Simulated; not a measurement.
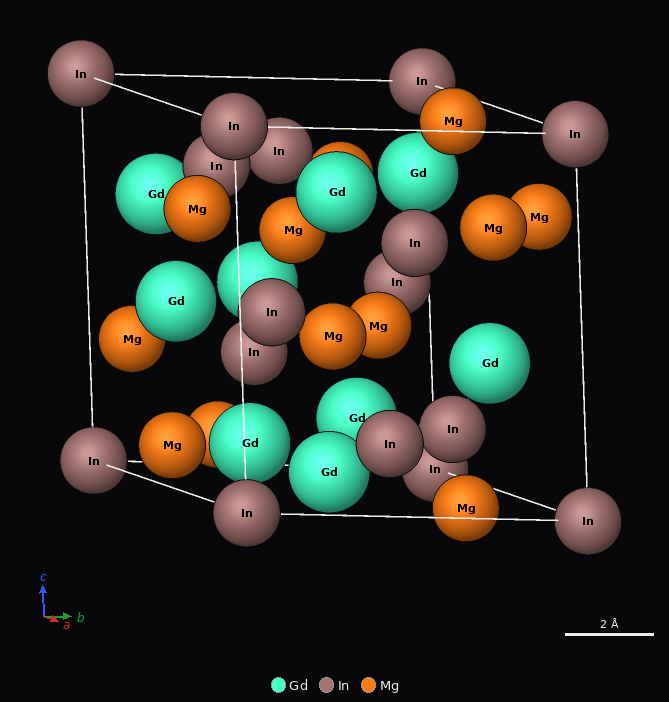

The structure as given in the input (spheres-only view of the cell of the calculation, seen slightly off an axis). An atom can appear more than once, as a periodic image.

# Run report: GdMgIn, single-point calculation (part 1 of 2)

The run: single-point calculation of GdMgIn (P-62m, 27 atoms in the cell). Method and program: DFT PBEsol, scalar-relativistic, plane waves, PAW, spin-polarised.

The structure derives from a Materials Project entry. It belongs to a series of runs on one base structure; here: all 9 sites taken by Gd. Figures and captions count atoms from 1; the log counts them from 0 in places.

## The input
```yaml
crystal:
  lattice:
    - [-7.5039807652, 0.0, -4.6545556121]
    - [3.7519903826, 6.4986379722, -4.6545556121]
    - [3.7519903826, -6.4986379722, -4.6545556121]
  atoms:
    - { symbol: Gd, position: [0.8109230962, 0.8109230962, 0.3781538077], spin: 7.68 }
    - { symbol: Gd, position: [0.4775897628, 0.4775897628, 0.0448204743], spin: 7.68 }
    - { symbol: Gd, position: [0.1442564295, 0.1442564295, 0.711487141], spin: 7.68 }
    - { symbol: Gd, position: [0.4775897628, 0.0448204743, 0.4775897628], spin: 7.68 }
    - { symbol: Gd, position: [0.1442564295, 0.711487141, 0.1442564295], spin: 7.68 }
    - { symbol: Gd, position: [0.8109230962, 0.3781538077, 0.8109230962], spin: 7.68 }
    - { symbol: Gd, position: [0.3781538077, 0.8109230962, 0.8109230962], spin: 7.68 }
    - { symbol: Gd, position: [0.0448204743, 0.4775897628, 0.4775897628], spin: 7.68 }
    - { symbol: Gd, position: [0.711487141, 0.1442564295, 0.1442564295], spin: 7.68 }
    - { symbol: In, position: [0.5, 0.8333333333, 0.1666666667] }
    - { symbol: In, position: [0.1666666667, 0.5, 0.8333333333] }
    - { symbol: In, position: [0.8333333333, 0.1666666667, 0.5] }
    - { symbol: In, position: [0.1666666667, 0.8333333333, 0.5] }
    - { symbol: In, position: [0.8333333333, 0.5, 0.1666666667] }
    - { symbol: In, position: [0.5, 0.1666666667, 0.8333333333] }
    - { symbol: In, position: [0.6666666667, 0.6666666667, 0.6666666667] }
    - { symbol: In, position: [0.3333333333, 0.3333333333, 0.3333333333] }
    - { symbol: In, position: [1.0, 0.0, 1.0] }
    - { symbol: Mg, position: [0.0860224081, 0.0860224081, 0.3279551839] }
    - { symbol: Mg, position: [0.7526890747, 0.7526890747, 0.9946218505] }
    - { symbol: Mg, position: [0.4193557414, 0.4193557414, 0.6612885172] }
    - { symbol: Mg, position: [0.4193557414, 0.6612885172, 0.4193557414] }
    - { symbol: Mg, position: [0.0860224081, 0.3279551839, 0.0860224081] }
    - { symbol: Mg, position: [0.7526890747, 0.9946218505, 0.7526890747] }
    - { symbol: Mg, position: [0.9946218505, 0.7526890747, 0.7526890747] }
    - { symbol: Mg, position: [0.6612885172, 0.4193557414, 0.4193557414] }
    - { symbol: Mg, position: [0.3279551839, 0.0860224081, 0.0860224081] }
basis:
  ecutwfc: 420
kpoints:
  mp_grid: { grid: [3, 3, 3] }
hamiltonian:
  xc: pbesol
scf:
  occupations: { method: gaussian, width: 0.05 }
  lower_state_search: "off"
output:
  forces: true
  stress: true
  eigenvalues: true
  populations: true
magnetization:
  spin_polarized: true
```

Run on 8 threads of Arm Neoverse V1, 24 GiB of memory available, shared host.

Command:
```bash
dft run input.yaml --threads 8 --pin off --max-ram 14336MiB --backend cpu --events-out ev --progress --plain --runs-dir out
```

## What the program printed
```
Gd: projections on atomic orbitals take those of the free atom [Kr 4d10] 4f7 5s2 5p6 5d1 6s2, of charge +0.00 (hamiltonian.pseudopotentials.projection_atoms); the dataset's partial waves leave at most 2.5e-4 of an orbital's norm unspanned inside its sphere
Engine: dft, aarch64-unknown-linux-gnu
Pseudopotentials: kind: paw
Pseudopotential: Gd, paw, valence charge 18, recommended cutoff 420 eV (normal), Gd.paw
Pseudopotential: In, paw, valence charge 13, recommended cutoff 420 eV (normal), In.paw
Pseudopotential: Mg, paw, valence charge 10, recommended cutoff 420 eV (normal), Mg.paw
Functional definition: PBEsol
  exchange = pbesol_x
  correlation = pbesol_c
Crystal: 27 atoms, lattice volume = 680.947 Å³
Basis set: ecut = 420 eV, 13287 PW (Γ), exchange–correlation on 120×120×120 points (8 copies of the dense FFT grid, shifted against one another)
Bands: 263, of which v1, the nominal top of the filled ones, is band 185 counted from 1 (184 counted from 0)
Symmetry: 18 space group operations
Space group: P-62m (ITA 189), of the structure as read, at distance tolerance 8.8e-5 Å
Magnetic group: BNS 189.221 (UNI 1451), of the structure as read, at distance tolerance 8.8e-5 Å
k-points: 6 of 27 (time reversal used)
Non-local potential: Gd, projectors of the file, l = 0: 3, l = 1: 2, l = 2: 2, l = 3: 3
Non-local potential: In, projectors of the file, l = 0: 2, l = 1: 2, l = 2: 2, l = 3: 2
Non-local potential: Mg, projectors of the file, l = 0: 3, l = 1: 2, l = 2: 1
PAW form: soft (Blöchl's): semilocal exchange-correlation on the pseudo side does not see the compensation charge
PAW frozen core: Gd, regenerated for the run's functional, and the local potential with it (the file was generated under x = pbe(κ = 0.804, μ = 0.2195149727645171), c = pbe(β = 0.06672455060314922))
PAW frozen core: In, regenerated for the run's functional, and the local potential with it (the file was generated under x = pbe(κ = 0.804, μ = 0.2195149727645171), c = pbe(β = 0.06672455060314922))
PAW frozen core: Mg, regenerated for the run's functional, and the local potential with it (the file was generated under x = pbe(κ = 0.804, μ = 0.2195149727645171), c = pbe(β = 0.06672455060314922))
PAW one-centre angular grid: Gd, 590 points (default); XC on 64 Gauss nodes
PAW one-centre angular grid: In, 590 points (default); XC on 64 Gauss nodes
PAW one-centre angular grid: Mg, 110 points (default); XC on 64 Gauss nodes
Initial density: superposition of atomic densities (chi_scale 0.1, normalization cell)
Starting moments: Σ|m| = 69.12 μB on 9 of 27 sites
Initial wavefunctions: pseudopotential atomic-orbital guess
Functional: x = pbesol(κ = 0.804, μ = 0.12345679012345678), c = pbesol(β = 0.046)
SCF iter   1: F=—  HF=-149979.680776 eV  |F-HF|=—  |Δ(HF+E_count)|=         —  Δρ=1.79e-1 (↑1.42e-1 ↓1.79e-1)  dr2=1.58e1  dr2_m=1.60e2  M=66.003 μB ∫|m|=67.899 μB  β_m=1.00  ethr=3.10e-3  ⟨swp⟩=6.1  Hψ=13030  notcnv=0  defer=14
preconditioner: auto → Kerker (q_TF=auto, 2.463 Å⁻¹)  [metal: Δε(μ)=0.042 eV  Ē_g=11.837 eV  σ=0.050 eV  W_gap=0.45  n_scr=170 (ndim 8)  ℏωp=23.8 eV  f_vac=0.000  D(μ)=14.33/eV (n_scr^D=86)]
spin=Collinear: Kerker preconditioning applied to the charge; magnetization (m = ρ↑ − ρ↓) channel mixes plain (no charge-response kernel on spin).
SCF iter   2: F=—  HF=-149954.549961 eV  |F-HF|=—  |Δ(HF+E_count)|=    2.51e1  Δρ=1.16e-2 (↑1.16e-2 ↓1.10e-2)  dr2=4.99e0  dr2_m=2.58e-1  M=62.775 μB ∫|m|=63.722 μB  β_m=0.30  ethr=3.10e-3  ⟨swp⟩=2.5  Hψ=6319  notcnv=0  defer=452
SCF iter   3: F=—  HF=-149979.746754 eV  |F-HF|=—  |Δ(HF+E_count)|=    2.52e1  Δρ=2.13e-2 (↑8.38e-3 ↓2.13e-2)  dr2=6.23e0  dr2_m=6.12e-1  M=63.306 μB ∫|m|=65.212 μB  β_m=0.30  ethr=1.35e-3  ⟨swp⟩=3.3  Hψ=5726  notcnv=0  defer=483
SCF iter   4: F=—  HF=-149990.405507 eV  |F-HF|=—  |Δ(HF+E_count)|=    1.07e1  Δρ=7.47e-3 (↑7.40e-3 ↓7.47e-3)  dr2=6.25e-1  dr2_m=2.54e-1  M=63.275 μB ∫|m|=64.702 μB  β_m=0.30  ethr=1.35e-3  ⟨swp⟩=2.9  Hψ=5306  notcnv=0  defer=483
SCF iter   5: F=—  HF=-149995.553636 eV  |F-HF|=—  |Δ(HF+E_count)|=    5.15e0  Δρ=5.97e-3 (↑5.97e-3 ↓2.18e-3)  dr2=2.20e-1  dr2_m=7.21e-2  M=63.163 μB ∫|m|=64.358 μB  β_m=0.30  ethr=1.69e-4  ⟨swp⟩=2.9  Hψ=5619  notcnv=0  defer=480
SCF iter   6: F=—  HF=-149998.128628 eV  |F-HF|=—  |Δ(HF+E_count)|=    2.57e0  Δρ=4.69e-3 (↑4.69e-3 ↓1.82e-3)  dr2=8.58e-2  dr2_m=5.31e-2  M=63.162 μB ∫|m|=64.359 μB  β_m=1.00  ethr=5.96e-5  ⟨swp⟩=2.6  Hψ=5250  notcnv=0  defer=480
SCF iter   7: F=—  HF=-149999.300648 eV  |F-HF|=—  |Δ(HF+E_count)|=    1.17e0  Δρ=2.38e-3 (↑1.59e-3 ↓2.38e-3)  dr2=5.77e-3  dr2_m=2.40e-2  M=63.177 μB ∫|m|=64.342 μB  β_m=1.00  ethr=2.33e-5  ⟨swp⟩=2.6  Hψ=5365  notcnv=0  defer=480
SCF iter   8: F=—  HF=-149999.872207 eV  |F-HF|=—  |Δ(HF+E_count)|=   5.72e-1  Δρ=1.24e-3 (↑4.65e-4 ↓1.24e-3)  dr2=1.82e-2  dr2_m=1.03e-3  M=63.184 μB ∫|m|=64.348 μB  β_m=1.00  ethr=1.56e-6  ⟨swp⟩=2.0  Hψ=5357  notcnv=0  defer=480
SCF iter   9: F=—  HF=-150000.242067 eV  |F-HF|=—  |Δ(HF+E_count)|=   3.70e-1  Δρ=8.83e-4 (↑5.68e-4 ↓8.83e-4)  dr2=1.43e-2  dr2_m=1.76e-4  M=63.190 μB ∫|m|=64.360 μB  β_m=0.30  ethr=1.56e-6  ⟨swp⟩=2.0  Hψ=5008  notcnv=0  defer=480
Mixer restart at iter 9: flushing history
spin-set hold released at iteration 9 (site moments contracting): the magnetisation degrees of freedom join the quasi-Newton model from the next iteration; the mixer history was flushed
SCF iter  10: F=—  HF=-150000.440732 eV  |F-HF|=—  |Δ(HF+E_count)|=   1.99e-1  Δρ=5.33e-4 (↑3.75e-4 ↓5.33e-4)  dr2=5.92e-3  dr2_m=7.70e-5  M=63.188 μB ∫|m|=64.354 μB  β_m=0.65  ethr=1.56e-6  ⟨swp⟩=2.0  Hψ=4721  notcnv=0  defer=480
preconditioner: auto → Resta (q_TF=auto, 2.463 Å⁻¹)  ε∞=4.8  [insulator: Δε(μ)=0.148 eV  Ē_g=12.262 eV  σ=0.050 eV  W_gap=0.76  n_scr=170 (ndim 8)  ℏωp=23.8 eV  f_vac=0.000  D(μ)=3.10/eV (n_scr^D=6)  ε∞_Penn≈4.8]
spin=Collinear: Resta preconditioning applied to the charge; magnetization (m = ρ↑ − ρ↓) channel mixes plain (no charge-response kernel on spin).
SCF iter  11: F=—  HF=-150000.649351 eV  |F-HF|=—  |Δ(HF+E_count)|=   2.09e-1  Δρ=1.80e-3 (↑6.35e-4 ↓1.80e-3)  dr2=4.19e-2  dr2_m=2.26e-3  M=63.231 μB ∫|m|=64.474 μB  β_m=0.49  ethr=1.56e-6  ⟨swp⟩=2.6  Hψ=5283  notcnv=0  defer=480
SCF iter  12: F=—  HF=-150000.640342 eV  |F-HF|=—  |Δ(HF+E_count)|=   9.01e-3  Δρ=1.45e-4 (↑9.67e-5 ↓1.45e-4)  dr2=3.15e-4  dr2_m=3.37e-5  M=63.196 μB ∫|m|=64.380 μB  β_m=0.65  ethr=1.56e-6  ⟨swp⟩=2.1  Hψ=5116  notcnv=0  defer=480
SCF iter  13: F=—  HF=-150000.640083 eV  |F-HF|=—  |Δ(HF+E_count)|=   2.59e-4  Δρ=6.26e-5 (↑6.26e-5 ↓5.82e-5)  dr2=3.55e-5  dr2_m=1.56e-5  M=63.195 μB ∫|m|=64.378 μB  β_m=0.74  ethr=8.53e-8  ⟨swp⟩=2.0  Hψ=4616  notcnv=0  defer=480
SCF iter  14: F=—  HF=-150000.639787 eV  |F-HF|=—  |Δ(HF+E_count)|=   2.95e-4  Δρ=8.23e-5 (↑1.10e-5 ↓8.23e-5)  dr2=3.84e-5  dr2_m=1.20e-5  M=63.193 μB ∫|m|=64.372 μB  β_m=0.87  ethr=9.61e-9  ⟨swp⟩=2.0  Hψ=4817  notcnv=0  defer=480
SCF iter  15: F=—  HF=-150000.639792 eV  |F-HF|=—  |Δ(HF+E_count)|=   4.43e-6  Δρ=3.73e-6 (↑1.97e-6 ↓3.73e-6)  dr2=1.11e-7  dr2_m=3.64e-8  M=63.194 μB ∫|m|=64.374 μB  β_m=0.88  ethr=9.61e-9  ⟨swp⟩=2.0  Hψ=4615  notcnv=0  defer=480
SCF iter  16: F=-150000.639792 eV  HF=-150000.639792 eV  |F-HF|=4.63e-9  |Δ(HF+E_count)|=   1.04e-7  Δρ=1.75e-6 (↑5.35e-7 ↓1.75e-6)  dr2=2.73e-8  dr2_m=5.54e-9  M=63.194 μB ∫|m|=64.374 μB  ethr=2.71e-11  ⟨swp⟩=12.6  Hψ=16706  notcnv=0
SCF 1 converged in 16 iterations: F = -150000.639792 eV  dr2 = 2.73e-8
  greatest PAW one-centre occupation: 1.000 electrons in one spin orbital (limit 2), on the Mg atom at site 26 (counted from 0), in its partial waves of l = 0
```

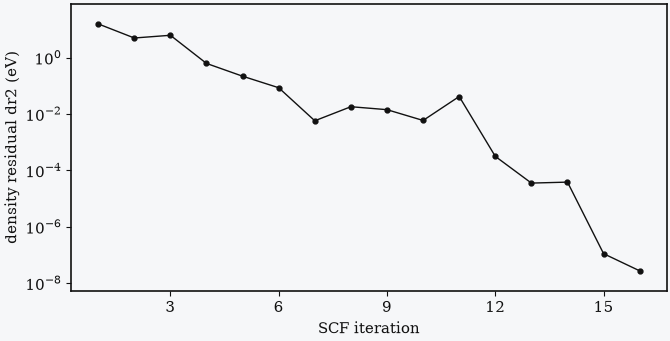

Convergence of the self-consistent field: density residual dr2 against the SCF iteration. The residual falls unevenly and jumps up by a factor of two or more 2 times on the way down.

```
SCF converged after 16 iterations
Magnetization: 63.1939 μB (216.0969 up, 152.9031 down)
Absolute magnetization: 64.3814 μB (∫|ρ↑−ρ↓|, with the PAW one-centre terms)
Spin contamination: 0.2264 ħ² per cell (⟨S²⟩ above its minimum at these occupations)
Per-site moments (μB) at R_I (Å): [(6.975642161109014, 1.3279180024141097), (6.9756421611090165, 1.3279180024141097), (6.975642161109019, 1.32791800241411), (6.975642161109022, 1.3279180024141093), (6.975642161109019, 1.3279180024141097), (6.975642161109018, 1.32791800241411), (6.975642161109021, 1.32791800241411), (6.975642161109021, 1.3279180024141097), (6.975642161109021, 1.3279180024141097), (-0.02945040907098942, 1.1985685261939156), (-0.02945040907098892, 1.1985685261939154), (-0.029450409070989083, 1.1985685261939154), (-0.02945040907099023, 1.1985685261939154), (-0.029450409070990495, 1.1985685261939154), (-0.029450409070990235, 1.1985685261939156), (-0.0304070138896257, 1.2175469091311462), (-0.030407013889625294, 1.2175469091311457), (-0.03040701388962554, 1.2175469091311455), (-0.011824588073818556, 1.1985685261939159), (-0.011824588073818726, 1.1985685261939156), (-0.011824588073817942, 1.1985685261939154), (-0.011824588073818617, 1.1985685261939154), (-0.011824588073818663, 1.1985685261939159), (-0.011824588073820046, 1.1985685261939156), (-0.011824588073818006, 1.1985685261939159), (-0.011824588073816346, 1.1985685261939154), (-0.011824588073817211, 1.1985685261939156)]
Free energy (F): -150000.639792 eV
Harris-Foulkes:  -150000.639792 eV  (|F-HF|=4.63e-9)
Internal energy: -150000.635830 eV  (E = F + TS)
E sigma→0 (E₀):  -150000.637811 eV
Entropy (-TS):   -0.003962 eV (-0.147 meV/atom)
Fermi energy:    10.517355 eV
--- Per-component energies (eV) ---
  E_band       = -3448.207870
  E_kinetic    = 6491.554184
  E_local      = -42512.886599  (includes V_loc(G=0)·N_el)
  E_nonlocal   = 6814.739538
  E_hartree    = 16587.949667
  E_xc         = -4267.099626
  E_vxc        = -3509.293713  (∫ρ·V_xc dr)
  E_paw        = -96404.461163  (= ΣΔE_a)
  E_vpaw       = -3908.244080  (= ΣTr[D̂ρ^β])
  E_aug_tail   = 0.000218  (compensation charges beyond the density's cutoff)
  E_ewald      = -36719.035470
  E_core_change = 8.603420  (= ΣΔE_core)
  E_smearing   = -0.003962  (= −TS)
  E_closure    = -0.000000  (closes the sum)
  Σ components = -150000.639792   (vs F -150000.639792, Δ=0.00e0)
--- Forces (eV/Å), atoms counted from 1 ---
  atom   1  Gd    -0.00224112     0.00388173     0.00145150
  atom   2  Gd    -0.00224112     0.00388173     0.00145150
  atom   3  Gd    -0.00224112     0.00388173     0.00145150
  atom   4  Gd    -0.00224112    -0.00388173     0.00145150
  atom   5  Gd    -0.00224112    -0.00388173     0.00145150
  atom   6  Gd    -0.00224112    -0.00388173     0.00145150
  atom   7  Gd     0.00448224     0.00000000     0.00145150
  atom   8  Gd     0.00448224     0.00000000     0.00145150
  atom   9  Gd     0.00448224     0.00000000     0.00145150
  atom  10  In    -0.00000000    -0.00000000    -0.00124618
  atom  11  In    -0.00000000    -0.00000000    -0.00124618
  atom  12  In    -0.00000000    -0.00000000    -0.00124618
  atom  13  In     0.00000000     0.00000000    -0.00124618
  atom  14  In     0.00000000     0.00000000    -0.00124618
  atom  15  In     0.00000000     0.00000000    -0.00124618
  atom  16  In     0.00000000    -0.00000000    -0.00384807
  atom  17  In     0.00000000    -0.00000000    -0.00384807
  atom  18  In     0.00000000    -0.00000000    -0.00384807
  atom  19  Mg     0.00288456    -0.00499620     0.00066225
  atom  20  Mg     0.00288456    -0.00499620     0.00066225
  atom  21  Mg     0.00288456    -0.00499620     0.00066225
  atom  22  Mg     0.00288456     0.00499620     0.00066225
  atom  23  Mg     0.00288456     0.00499620     0.00066225
  atom  24  Mg     0.00288456     0.00499620     0.00066225
  atom  25  Mg    -0.00576911    -0.00000000     0.00066225
  atom  26  Mg    -0.00576911    -0.00000000     0.00066225
  atom  27  Mg    -0.00576911    -0.00000000     0.00066225
  max |Σ_I F_I| component: 2.44e-6 eV/Å
--- Stress (GPa, compression-positive) ---
       -0.017520       0.000000      -0.000000
        0.000000      -0.017520      -0.000000
       -0.000000      -0.000000       0.050459
  P = ⅓ Tr σ = 0.0051 GPa (0.051 kbar)
--- Band table (eV; the first three rows and the last of 12) ---
  k-point 0 ↑: bands = ["-64.7963", "-64.7963", "-64.7963", "-64.7953", "-64.7953", "-64.7953", "-64.7953", "-64.7953", "-64.7953", "-34.6938", ... 53 levels left out ..., "-12.0904", "-12.0677", "-12.0677", "-12.0677", "-12.0677", "-11.9855", "-11.9855", "-11.9655", "-11.9655", "-3.7045", "-3.6880", "-3.6880", "-3.6880", "-3.6880", "-3.6810", "-3.6810", "-3.6800", "-3.6800", "-3.6447", "-3.6447", "-3.6408", "-3.6408", "-3.6408", "-3.6408", "-3.3492", "-3.3492", "-3.3416", "-3.3416", "-3.3335",
      "-3.3335", "-3.3335", "-3.3335", "-3.3266", "-3.3266", "-3.3171", "-3.3171", "-3.3080", "-3.3080", "-3.3018", "-3.3018", "-3.2960", "-3.2960", "-3.2960", "-3.2960", "-3.2886", "-3.2854", "-3.2854", "-3.2781", "-3.2781", "-3.2535", "-3.2535", "-3.2535", "-3.2535", "-3.2495", "2.8060", "4.3754", "4.3754", "4.6812", "4.7242", "4.7242", "4.7242", "4.7242", "5.5366", "5.8369", "5.8369", "5.8369", "5.8369", "5.8401", "5.8401",
      "5.8422", "5.8422", "5.8427", "5.8450", "5.8450", "5.8450", "5.8450", "5.8541", "5.8541", "5.8550", "5.8550", "5.8552", "5.8552", "5.8595", "5.8609", "5.8609", "5.8626", "5.8626", "5.8658", "5.8658", "5.8658", "5.8658", "5.8662", "5.8664", "5.8664", "5.8733", "5.8754", "5.8754", "5.8824", "5.8824", "5.8838", "5.8838", "5.8838", "5.8838", "5.8867", "5.8867", "5.8867", "5.8867", "5.8912", "5.8997",
      "5.9124", "5.9124", "5.9142", "5.9142", "5.9142", "5.9142", "5.9228", "5.9228", "5.9228", "5.9228", "5.9252", "5.9252", "5.9282", "5.9282", "5.9401", "5.9401", "6.1543", "6.7114", "6.7114", "7.3513", "7.3513", "7.7154", "7.7154", "7.7154", "7.7154", "7.7896", "7.7896", "8.8811", "8.8811", "8.8811", "8.8811", "8.9448", "8.9448", "9.4542", "9.5000", "9.5000", "9.5000", "9.5000", "9.7538", "10.1145",
      "10.2858", "10.2858", "10.8578", "10.8578", "11.0020", "11.0020", "11.1573", "11.1573", "11.1573", "11.1573", "11.1977", "11.1977", "11.4131", "11.4301", "11.4301", "11.5613", "11.5613", "11.6137", "11.8879", "11.8879", "12.0893", "12.0893", "12.0893", "12.0893", "12.9158", "12.9158", "12.9158", "12.9158", "13.1848", "13.3387", "13.3387", "13.4392", "13.4392", "13.6059", "14.1283", "14.1283", "14.1283", "14.1283", "14.3185", "14.3185",
      "14.4621", "14.9069", "14.9069", "14.9069", "14.9069", "14.9245", "14.9245", "15.2328", "15.2328", "15.2328", "15.2328"]
```

Run time: the PBEsol single point behind this (27 atoms in its input) took 98 s on 8 threads of Arm Neoverse V1. The machine was shared, and the program was a development build.
